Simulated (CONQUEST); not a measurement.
# Ge: band-structure run

- system: Ge (Fd-3m, 4 atoms in the cell)
- method: Kohn-Sham DFT of a periodic cell, PBEint, PseudoDojo NC PBEsol, no spin polarisation (CONQUEST 1.3)

The structure derives from an entry of the Crystallography Open Database.

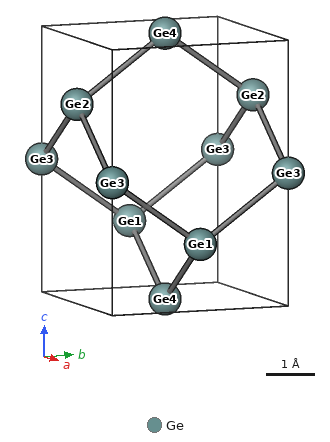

*The structure (ball-and-stick view of the cell of the calculation, seen slightly off an axis; atoms are numbered from 1 in the order of the input).*

Near neighbours in the crystal (not all of them lie inside the picture): Ge has 4 Ge at 2.45 Å.

### Input file
```
IO.Title Ge
IO.Coordinates coords.dat
IO.FractionalAtomicCoords T
IO.Iprint 2
IO.Iprint_init 1
General.NumberOfSpecies 1
General.PseudopotentialType hamann
General.FunctionalType -60062
General.DifferentFunctional T
AtomMove.TypeOfRun static
AtomMove.FullStress T
Grid.GridCutoff 80
DM.SolutionMethod diagon
Diag.MPMesh F
Diag.kT 0.00367493
minE.SCTolerance 1e-6
SC.MaxIters 100
SC.KerkerPreCondition T
SC.LateStageReset 10
minE.SelfConsistent F
General.LoadRho T
Diag.KspaceLines T
Diag.NumKptLines 9
Diag.NumKpts 10
IO.writeDOS T
%block ChemicalSpeciesLabel
1 72.610 Ge
%endblock
%block Diag.KpointLines
0.000000 0.000000 0.000000
0.000000 0.500000 0.000000
0.000000 0.500000 0.000000
0.500000 0.500000 0.000000
0.500000 0.500000 0.000000
0.000000 0.000000 0.000000
0.000000 0.000000 0.000000
0.000000 0.000000 0.500000
0.000000 0.000000 0.500000
0.000000 0.500000 0.500000
0.000000 0.500000 0.500000
0.500000 0.500000 0.500000
0.500000 0.500000 0.500000
0.000000 0.000000 0.500000
0.000000 0.500000 0.000000
0.000000 0.500000 0.500000
0.500000 0.500000 0.000000
0.500000 0.500000 0.500000
%endblock
```

Launch command:
```bash
Conquest (self-consistent run, then this one in the same folder)
```

### Output
```
Simulation cell dimensions:     7.5602 a0 x     7.5602 a0 x    10.6917 a0

      Atomic coordinates (a0)
         Atom         X         Y         Z  Species
            1    0.0000    3.7801    2.6729        1
            2    3.7801    0.0000    8.0188        1
            3    0.0000    0.0000    5.3459        1
            4    3.7801    3.7801    0.0000        1
    Using
        This calculation includes non-local pseudopotentials,
         with a maximum core radius of      7.09479220

    Job title: Ge
    Job to be run: static calculation

    Ground state search:
      Support functions represented with PAO basis
      1:1 PAO to SF mapping
      Non-spin-polarised electrons
      Solving for the K matrix using diagonalisation
      Using Fermi-Dirac smearing

    Integration grid size:     32 x   32 x   48

    Integration grid spacing:  0.236 a0 x 0.236 a0 x 0.223 a0

    Number of species:  1
    --------------------------------------------------------
    |   #  mass (au)  Charge (e)  SF Rad (a0)  NSF  Label  |
    --------------------------------------------------------
    |   1     72.610      14.000        7.560   14  Ge     |
    --------------------------------------------------------

    LibXC version:  6. 2. 2
    Using the GGA functional PBE for hybrid interfaces
    Using the GGA functional PBE for hybrid interfaces

           radial cut-off to be used is taken to be max PAO cut-off radius for this species:    7.094792

           greatest ang. mom. for making density from PAOs:  2
    Minimum blocs/proc is      768. Maximum blocs/proc is      768
    set_atom_dens: In set_atomic_density, electrons :      56.000000000000
 matrix_size & matrix_size_padH =           56          56

    Screened ion int: energy:    -280.391997138752 Ha

          Harris-Foulkes Energy            :      -356.695858762866692 Ha
          GroundState Energy (E-(1/2)TS)   :      -356.696343911022211 Ha
          Free Energy (E-TS)               :      -356.696829059177674 Ha
          DFT Total Energy                 :      -356.677127629433414 Ha
          Total number of electrons        :        56.000016456160886
      | Number of electrons      =        56.000016
      |* band energy as 2Tr[K.H] =       -49.677736591437906 Ha
      |  screened ion-ion energy =      -280.391997138751776 Ha
      |  Ha correction           =         1.902518080067427 Ha
      |  XC correction           =       -28.528643112744415 Ha
      | GS Energy as E-(1/2)TS   =      -356.696343911022211 Ha
      | Free Energy as E-TS      =      -356.696829059177674 Ha
      |* Harris-Foulkes energy   =      -356.695858762866692 Ha
      |* DFT total energy        =      -356.677127629433414 Ha
      |  estimated accuracy      =        -0.018731133433278 Ha
    get_E_and_F: Change in energy during last step of electronic optimisation:  0.00000E+00

    BIBLIOGRAPHY: Please consider citing the following references in the conquest.bib file

    CONQUEST:         Bowler2002pt, Miyazaki2004, Nakata2020
    Basis:            Bowler2019
    DM:               Bowler:2006xr
    Pseudopotentials: Hamann2013, Bowler2019
    XC references from LibXC:

    Warnings written to file Conquest_warnings; please check
```

### File coords.dat
```
    7.5601949717     0.0000000000     0.0000000000
    0.0000000000     7.5601949717     0.0000000000
    0.0000000000     0.0000000000    10.6917302624
4
  0.0000000000   0.5000000000   0.2500000000 1 T T T
  0.5000000000   0.0000000000   0.7500000000 1 T T T
  0.0000000000   0.0000000000   0.5000000000 1 T T T
  0.5000000000   0.5000000000   0.0000000000 1 T T T
```

### Results in brief

```tsv
quantity	value
outcome	converged
space group (tolerance 0.01 Å)	Fd-3m (227)
electrons treated	56
Fermi energy of the self-consistent step	−4.306 eV
gap on the band path	0.20 eV
hardware	1 thread of Intel Xeon (Granite Rapids), 64 GiB of memory available, shared host
wall time	3.1 s
peak memory	0.21 GiB
```

### Notes

Settings chosen away from the usual ones: SC.KerkerPreCondition set to T; SC.LateStageReset set to 10. The settings depart from the standard set-up of this series, which can bear on the numbers. Further notes kept with the run: read_and_write: Functional in input file differs to pseudopotential but proceeding: -60062 -116133. Points of doubt noted for this run: potential of other functional; small atomic basis.
